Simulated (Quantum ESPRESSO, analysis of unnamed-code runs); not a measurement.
## V_O (site 1) in TaAlO4 (C2/m): configuration coordinates (+1/0) (Quantum ESPRESSO)

How strongly does a change of charge (+1/0) at V_O (site 1) couple to the lattice of TaAlO4 (C2/m)? Model: a cell of 48 host atoms with 1 O taken out.

Calculated with Quantum ESPRESSO 7.5; Quantum ESPRESSO plane-wave DFT, LDA, GBRV 1.5 LDA potentials; two charge states of a defect supercell and the line between their minima.

### Step 1. Starting point

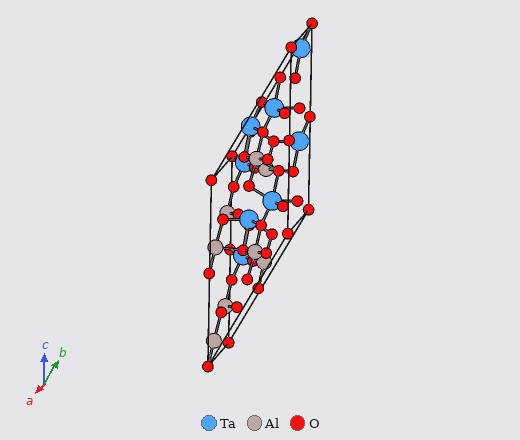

The cell as given, slightly off an axis (tantalum blue, aluminium light grey, oxygen red). Bonds to atoms that aren't drawn are left out. Some periodic images of atoms are drawn too.

The cell holds 47 atoms: 8 Ta, 8 Al and 31 O. Its edges and angles: a = 7.429 Å, b = 11.817 Å, c = 12.639 Å, α = 35.2°, β = 95.8°, γ = 78.5°. It derives from TaAlO4. Nearest the centre at fractional (0.404, 0.462, 0.596): Al10 at 1.83 Å, Ta6 at 1.88 Å, Ta3 at 2.22 Å, O30 at 2.53 Å, O45 at 2.57 Å, O37 at 2.66 Å, O17 at 2.79 Å, O20 at 2.81 Å. The cell carries charge +1.

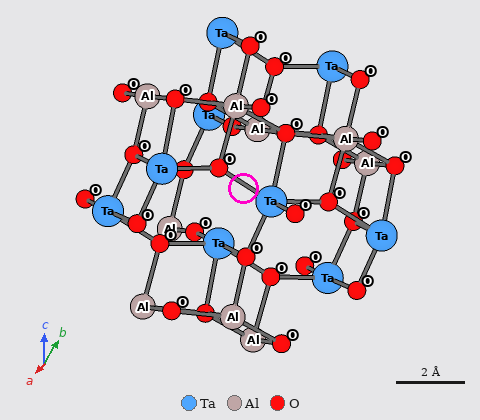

The atoms within 5 Å of the centre. A ring marks the centre wherever it is empty.

The host's cell was relaxed beforehand at this level; the supercell's shortest repeat is 7.4 Å, and it is sampled at the zone centre.

### Step 2. Relaxation at charge +1

Each charge is relaxed from slightly displaced atoms, without symmetry and at a held total moment; a net charge is offset by a uniform background.

Input file pw.in:

```
&CONTROL
  calculation = 'relax'
  prefix = 'pwscf'
  outdir = './tmp'
  pseudo_dir = './pseudo'
  tprnfor = .true.
  disk_io = 'low'
  nstep = 90
  forc_conv_thr = 0.00047
  etot_conv_thr = 0.0001
/
&SYSTEM
  ibrav = 0
  nat = 47
  ntyp = 3
  ecutwfc = 45
  ecutrho = 360
  nbnd = 165
  occupations = 'smearing'
  smearing = 'fd'
  degauss = 0.00073499
  nspin = 2
  starting_magnetization(1) = 0.0385
  starting_magnetization(2) = 0.1667
  starting_magnetization(3) = 0.0833
  tot_magnetization = 1
  tot_charge = 1
  nosym = .true.
/
&ELECTRONS
  conv_thr = 5d-08
  electron_maxstep = 100
  mixing_beta = 0.3
/
&IONS
  ion_dynamics = 'bfgs'
/
ATOMIC_SPECIES
Ta   180.9479 ta_lda_v1.uspp.F.UPF
Al    26.9815 al_lda_v1.uspp.F.UPF
O     15.9990 o_lda_v1.2.uspp.F.UPF
CELL_PARAMETERS angstrom
  -1.9523723781    3.7566308328    6.1048299631
  10.1151766920    0.0000000000    6.1099763413
  12.0675490700    3.7566308328    0.0051463782
ATOMIC_POSITIONS crystal
Ta     0.0629537776    0.1676064012    0.4382390953
Ta     0.0612654937    0.1675328902    0.9369190334
Ta     0.5647718689    0.6652525111    0.4405795297
Ta     0.5643716843    0.6677394073    0.9375842254
Ta     0.4354063007    0.3332880605    0.0608783966
Ta     0.4337723343    0.3338690318    0.5608602982
Ta     0.9340712436    0.8301724275    0.0607797101
Ta     0.9352547292    0.8341782776    0.5596844336
Al     0.3068974752    0.5077379367    0.1923561208
Al     0.3103143795    0.5107831450    0.6894919592
Al     0.8089498255    0.0094664047    0.1891425345
Al     0.8117491441    0.0070863939    0.6924869601
Al     0.1912254810    0.9865222111    0.3123058343
Al     0.1903961738    0.9889420483    0.8100449029
Al     0.6923535060    0.4901674578    0.3079505173
Al     0.6928413463    0.4866349061    0.8105901169
O      0.2850978013    0.9185738386    0.2228897411
O      0.2814086602    0.9218076674    0.7188888786
O      0.7813325576    0.4203025218    0.2213942618
O      0.7816815188    0.4184561555    0.7240624150
O      0.2191594950    0.5793546599    0.2789905458
O      0.2194595712    0.5782613738    0.7782273125
O      0.7204444491    0.0745047540    0.2841283532
O      0.7198140553    0.0734936311    0.7827689910
O      0.4057719735    0.4641641569    0.0938395657
O      0.9029223361    0.9630189394    0.0957711204
O      0.9071404525    0.9586557568    0.5989429084
O      0.0963845808    0.0364715449    0.4050232860
O      0.0935027604    0.0396216497    0.9020488368
O      0.5988925878    0.5358648515    0.4057636900
O      0.5966156028    0.5357019614    0.9060532023
O      0.3073826534    0.1677109055    0.1925957865
O      0.3072038862    0.1623114397    0.6941803863
O      0.8071785021    0.6642741908    0.1916057401
O      0.8109703106    0.6606476383    0.6979928670
O      0.1938586386    0.3336917737    0.3069615270
O      0.1929747368    0.3350897690    0.8062029958
O      0.6900842947    0.8360591881    0.3057883002
O      0.6906932228    0.8362836513    0.8050962838
O      0.0628379511    0.7953456539    0.4410434525
O      0.0588075553    0.7986101385    0.9388325042
O      0.5595224445    0.2990802305    0.4359599138
O      0.5613814240    0.2920402888    0.9419990327
O      0.4384782264    0.7057255757    0.0581457550
O      0.4379712840    0.7073882269    0.5558922269
O      0.9385247392    0.2030916300    0.0612125058
O      0.9391185142    0.2058714103    0.5569877614
K_POINTS gamma
```

Run with:

```bash
> OMP_NUM_THREADS=1 mpirun -n 4 pw.x -in pw.in > pw.out
```

What it wrote:

```text
[shortened: banners, details of potentials and solvers, and blank lines are left out]
     gamma-point specific algorithms are used
     one sub-group per band group will be used
     scalapack distributed-memory algorithm (size of sub-group:  2*  2 procs)
     bravais-lattice index     =            0
     lattice parameter (alat)  =      14.0391  a.u.
     unit-cell volume          =    3735.7430 (a.u.)^3
     number of atoms/cell      =           47
     number of atomic types    =            3
     number of electrons       =       313.00 (up: 157.00, down: 156.00)
     number of Kohn-Sham states=          165
     kinetic-energy cutoff     =      45.0000  Ry
     charge density cutoff     =     360.0000  Ry
     scf convergence threshold =      5.0E-08
     mixing beta               =       0.3000
     number of iterations used =            8  plain     mixing
     energy convergence thresh.=      1.0E-04
     force convergence thresh. =      4.7E-04
     Exchange-correlation= SLA  PZ   NOGX NOGC
                           (   1   1   0   0   0   0   0)
     nstep                     =           90
     crystal axes: (cart. coord. in units of alat)
               a(1) = (  -0.262797   0.505658   0.821735 )
               a(2) = (   1.361544   0.000000   0.822427 )
               a(3) = (   1.624341   0.505658   0.000693 )
     PseudoPot. # 1 for Ta read from file:
     ta_lda_v1.uspp.F.UPF
     Pseudo is Ultrasoft + core correction, Zval = 13.0
[...]
PseudoPot. # 2 for Al read from file:
     al_lda_v1.uspp.F.UPF
     Pseudo is Ultrasoft + core correction, Zval =  3.0
[...]
PseudoPot. # 3 for O  read from file:
     o_lda_v1.2.uspp.F.UPF
     Pseudo is Ultrasoft + core correction, Zval =  6.0
[...]
atomic species   valence    mass     pseudopotential
     Ta               13.00   180.94790     Ta( 1.00)
     Al                3.00    26.98150     Al( 1.00)
     O                 6.00    15.99900     O ( 1.00)
     Starting magnetic structure
     atomic species   magnetization
     Ta              0.038
     Al              0.167
     O               0.083
     No symmetry found
     site n.     atom                  positions (alat units)
         1        Ta     tau(   1) = (   0.9235090   0.2534320   0.1898790  )
         2        Ta     tau(   2) = (   1.7338787   0.5047397   0.1887767  )
         3        Ta     tau(   3) = (   1.4730011   0.5083636   1.0115198  )
         4        Ta     tau(   4) = (   2.2837973   0.7594755   1.0135805  )
[...]
number of k points=     1  Fermi-Dirac smearing, width (Ry)=  0.0007
                       cart. coord. in units 2pi/alat
        k(    1) = (   0.0000000   0.0000000   0.0000000), wk =   1.0000000
     Dense  grid:   215501 G-vectors     FFT dimensions: (  90, 135, 150)
     Smooth grid:    76119 G-vectors     FFT dimensions: (  60,  96, 108)
     Generating pointlists ...
     new r_m :   0.0996 (alat units)  1.3983 (a.u.) for type    1
     new r_m :   0.0977 (alat units)  1.3719 (a.u.) for type    2
     new r_m :   0.0977 (alat units)  1.3719 (a.u.) for type    3
     starting charge     313.9752, renormalised to     313.0000
     Self-consistent Calculation
     iteration #  1     ecut=    45.00 Ry     beta= 0.30
     total energy              =   -2192.58214637 Ry
     estimated scf accuracy    <      17.46324321 Ry
     total magnetization       =     1.00 Bohr mag/cell
     absolute magnetization    =     2.85 Bohr mag/cell
     iteration #  2     ecut=    45.00 Ry     beta= 0.30
     total energy              =   -2195.30611705 Ry
     estimated scf accuracy    <       0.79236312 Ry
     total magnetization       =     1.00 Bohr mag/cell
[...]
c_bands:  1 eigenvalues not converged
[...]
[... 147 further cycles ...]
[...]
iteration #  6     ecut=    45.00 Ry     beta= 0.30
     total energy              =   -2195.76795403 Ry
     estimated scf accuracy    <          5.9E-10 Ry
     total magnetization       =     1.00 Bohr mag/cell
     absolute magnetization    =     1.05 Bohr mag/cell
     iteration #  7     ecut=    45.00 Ry     beta= 0.30
     Magnetic moment per site  (integrated on atomic sphere of radius R)
     atom   1 (R=0.096)  charge=  6.7007  magn=  0.0004
     atom   2 (R=0.096)  charge=  6.6972  magn=  0.0028
     atom   3 (R=0.096)  charge=  6.7129  magn=  0.0095
     atom   4 (R=0.096)  charge=  6.7014  magn=  0.0004
[...]
End of self-consistent calculation
 ------ SPIN UP ------------
          k = 0.0000 0.0000 0.0000 (  9510 PWs)   bands (ev):
   -60.4846 -60.4711 -60.4381 -60.3584 -60.3570 -60.3432 -60.2424 -60.2410
   -27.2915 -27.2512 -27.2259 -27.2258 -27.1645 -27.1529 -27.1284 -27.1210
   -27.1092 -27.1021 -27.0698 -27.0387 -27.0277 -27.0227 -27.0144 -27.0076
   -27.0059 -27.0021 -26.9768 -26.9102 -26.9036 -26.8821 -26.8724 -26.8706
[...]
------ SPIN DOWN ----------
          k = 0.0000 0.0000 0.0000 (  9510 PWs)   bands (ev):
   -60.4674 -60.4256 -60.3619 -60.3577 -60.3564 -60.3430 -60.2418 -60.2405
   -27.2238 -27.2214 -27.2115 -27.2114 -27.1640 -27.1278 -27.1204 -27.1125
   -27.0990 -27.0642 -27.0270 -27.0229 -27.0136 -27.0129 -27.0069 -27.0038
   -27.0009 -26.9766 -26.9099 -26.9032 -26.8811 -26.8713 -26.8700 -26.7729
[...]
the spin up/dw Fermi energies are     9.2968    7.0426 ev
!    total energy              =   -2195.76795403 Ry
     estimated scf accuracy    <          5.0E-11 Ry
     smearing contrib. (-TS)   =       0.00000000 Ry
     internal energy E=F+TS    =   -2195.76795403 Ry
     The total energy is F=E-TS. E is the sum of the following terms:
     one-electron contribution =    -881.40896722 Ry
     hartree contribution      =     595.81212619 Ry
     xc contribution           =    -595.03434332 Ry
     ewald contribution        =   -1315.13676968 Ry
     total magnetization       =     1.00 Bohr mag/cell
     absolute magnetization    =     1.05 Bohr mag/cell
     convergence has been achieved in   7 iterations
     Forces acting on atoms (cartesian axes, Ry/au):
     atom    1 type  1   force =    -0.00006433    0.00012270    0.00025617
     atom    2 type  1   force =    -0.00003017    0.00010434    0.00037970
     atom    3 type  1   force =     0.00001771   -0.00003200   -0.00021324
     atom    4 type  1   force =     0.00008084    0.00003071    0.00009038
[...]
Total force =     0.001997     Total SCF correction =     0.000018
     Energy error            =      8.2E-06 Ry
     Gradient error          =      6.5E-04 Ry/Bohr
     number of scf cycles    =  20
     number of bfgs steps    =  19
     energy             old  =   -2195.7679458478 Ry
     energy             new  =   -2195.7679540297 Ry
     CASE: energy            _new < energy            _old
     new trust radius        =       0.0021228738 bohr
     new conv_thr            =       0.0000000005 Ry
ATOMIC_POSITIONS (crystal)
Ta               0.0630609082        0.1679105289        0.4369023350
Ta               0.0667843732        0.1690963055        0.9337909805
Ta               0.5687633486        0.6741468805        0.4318290051
Ta               0.5630534939        0.6679201639        0.9368851607
[...]
Generating pointlists ...
     Self-consistent Calculation
     iteration #  1     ecut=    45.00 Ry     beta= 0.30
     total energy              =   -2195.76796058 Ry
     estimated scf accuracy    <       0.00000538 Ry
     total magnetization       =     1.00 Bohr mag/cell
     absolute magnetization    =     1.05 Bohr mag/cell
     iteration #  2     ecut=    45.00 Ry     beta= 0.30
     total energy              =   -2195.76796013 Ry
     estimated scf accuracy    <       0.00000156 Ry
     total magnetization       =     1.00 Bohr mag/cell
[...]
iteration #  6     ecut=    45.00 Ry     beta= 0.30
     total energy              =   -2195.76796035 Ry
     estimated scf accuracy    <          5.3E-10 Ry
     total magnetization       =     1.00 Bohr mag/cell
     absolute magnetization    =     1.05 Bohr mag/cell
     iteration #  7     ecut=    45.00 Ry     beta= 0.30
     Magnetic moment per site  (integrated on atomic sphere of radius R)
     atom   1 (R=0.096)  charge=  6.7007  magn=  0.0004
     atom   2 (R=0.096)  charge=  6.6972  magn=  0.0028
     atom   3 (R=0.096)  charge=  6.7129  magn=  0.0095
     atom   4 (R=0.096)  charge=  6.7014  magn=  0.0004
[...]
End of self-consistent calculation
 ------ SPIN UP ------------
          k = 0.0000 0.0000 0.0000 (  9510 PWs)   bands (ev):
   -60.4840 -60.4718 -60.4384 -60.3579 -60.3566 -60.3433 -60.2425 -60.2412
   -27.2910 -27.2510 -27.2262 -27.2261 -27.1640 -27.1524 -27.1282 -27.1209
   -27.1092 -27.1023 -27.0701 -27.0386 -27.0279 -27.0221 -27.0141 -27.0072
   -27.0060 -27.0018 -26.9769 -26.9106 -26.9039 -26.8824 -26.8726 -26.8708
[...]
------ SPIN DOWN ----------
          k = 0.0000 0.0000 0.0000 (  9510 PWs)   bands (ev):
   -60.4682 -60.4259 -60.3612 -60.3573 -60.3559 -60.3431 -60.2420 -60.2407
   -27.2240 -27.2217 -27.2114 -27.2111 -27.1636 -27.1276 -27.1203 -27.1125
   -27.0994 -27.0645 -27.0271 -27.0227 -27.0130 -27.0125 -27.0065 -27.0039
   -27.0005 -26.9767 -26.9102 -26.9035 -26.8815 -26.8715 -26.8703 -26.7720
[...]
the spin up/dw Fermi energies are     9.2972    7.0430 ev
!    total energy              =   -2195.76796035 Ry
     estimated scf accuracy    <          4.2E-11 Ry
     smearing contrib. (-TS)   =       0.00000000 Ry
     internal energy E=F+TS    =   -2195.76796035 Ry
     The total energy is F=E-TS. E is the sum of the following terms:
     one-electron contribution =    -881.37184486 Ry
     hartree contribution      =     595.79391079 Ry
     xc contribution           =    -595.03398652 Ry
     ewald contribution        =   -1315.15603975 Ry
     total magnetization       =     1.00 Bohr mag/cell
     absolute magnetization    =     1.05 Bohr mag/cell
     convergence has been achieved in   7 iterations
     Forces acting on atoms (cartesian axes, Ry/au):
     atom    1 type  1   force =    -0.00003166    0.00009299   -0.00015617
     atom    2 type  1   force =    -0.00001626    0.00005469    0.00026821
     atom    3 type  1   force =    -0.00005652   -0.00000221   -0.00021773
     atom    4 type  1   force =    -0.00002081    0.00005567   -0.00012042
[...]
Total force =     0.001639     Total SCF correction =     0.000020
     Energy error            =      6.3E-06 Ry
     Gradient error          =      3.5E-04 Ry/Bohr
     bfgs converged in  21 scf cycles and  20 bfgs steps
     (criteria: energy <  1.0E-04 Ry, force <  4.7E-04 Ry/Bohr)
     End of BFGS Geometry Optimization
     Final energy             =   -2195.7679603472 Ry
Begin final coordinates
ATOMIC_POSITIONS (crystal)
Ta               0.0630609082        0.1679105289        0.4369023350
Ta               0.0667843732        0.1690963055        0.9337909805
Ta               0.5687633486        0.6741468805        0.4318290051
Ta               0.5630534939        0.6679201639        0.9368851607
[...]
End final coordinates
   JOB DONE.
```

The job ended after 13 min (4 MPI ranks of Arm Neoverse V2, shared host; peak memory 2 GiB; 50 min of CPU time).

Relaxation path:

```tsv
step	energy less that of the first step (eV)
0	0.0000
1	-0.5598
2	-0.7097
3	-0.7871
4	-0.8446
5	-0.8605
6	-0.8786
7	-0.8886
8	-0.8943
9	-0.8982
10	-0.9005
11	-0.9020
12	-0.9029
13	-0.9036
14	-0.9042
15	-0.9047
16	-0.9050
17	-0.9052
18	-0.9053
19	-0.9054
20	-0.9055
```

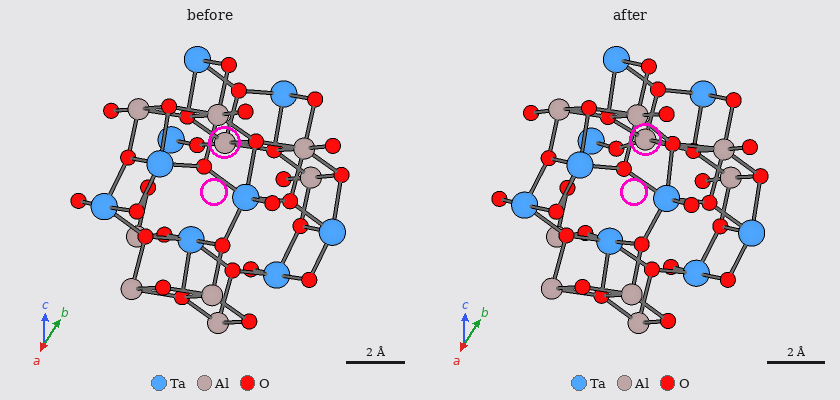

Before and after: the atoms that start within 5 Å of the centre. Al10, which moves most, is ringed if it is among them. A ring with no atom in it marks the empty centre.

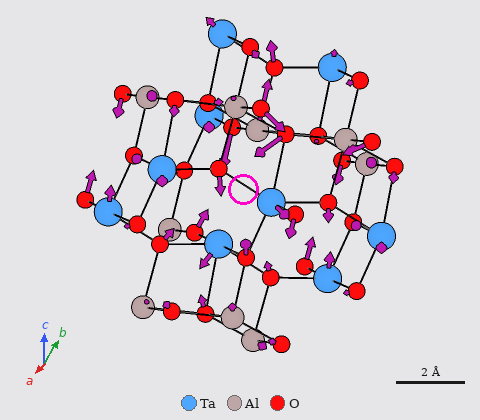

Displacements in the relaxation near the centre, exaggerated; the longest in the cell stands for 0.14 Å. A ring marks the centre wherever it is empty.

The atoms that moved most (Å):

```tsv
atom	dx	dy	dz	length
Al10	0.141	0.003	-0.017	0.142
O45	-0.085	0.026	-0.102	0.135
O37	-0.117	0.005	0.034	0.122
O35	-0.041	-0.088	0.000	0.097
O30	0.047	-0.017	-0.074	0.089
Ta3	-0.023	-0.018	0.079	0.084
O32	-0.054	0.060	-0.022	0.084
O22	0.065	0.011	-0.048	0.082
```

Levels next to the filling edge at the end (bands from 1, the run's own zero):

```tsv
spin	band	energy (eV)	filled by count
up	153	6.162	yes
up	154	6.190	yes
up	155	6.325	yes
up	156	6.407	yes
up	157	8.669	yes
up	158	10.241	no
up	159	10.579	no
up	160	10.856	no
up	161	11.011	no
up	162	11.081	no
down	152	6.141	yes
down	153	6.174	yes
down	154	6.196	yes
down	155	6.329	yes
down	156	6.414	yes
down	157	9.436	no
down	158	10.470	no
down	159	10.603	no
down	160	10.859	no
down	161	11.026	no
```

From the first step to the last the energy fell by 0.905 eV, and the largest move was 0.14 Å (Al10).

[end of part 1 of 2]

[Logs are printed without paths, hosts, clocks, repeated set-up lines and the standing remarks that a program may print on its own settings, such as how far it seeks lower states.]

[Hosts, paths, dates, database ids (printed as entryN), source tags and the programs' standing remarks are cut or masked in the printed files.]
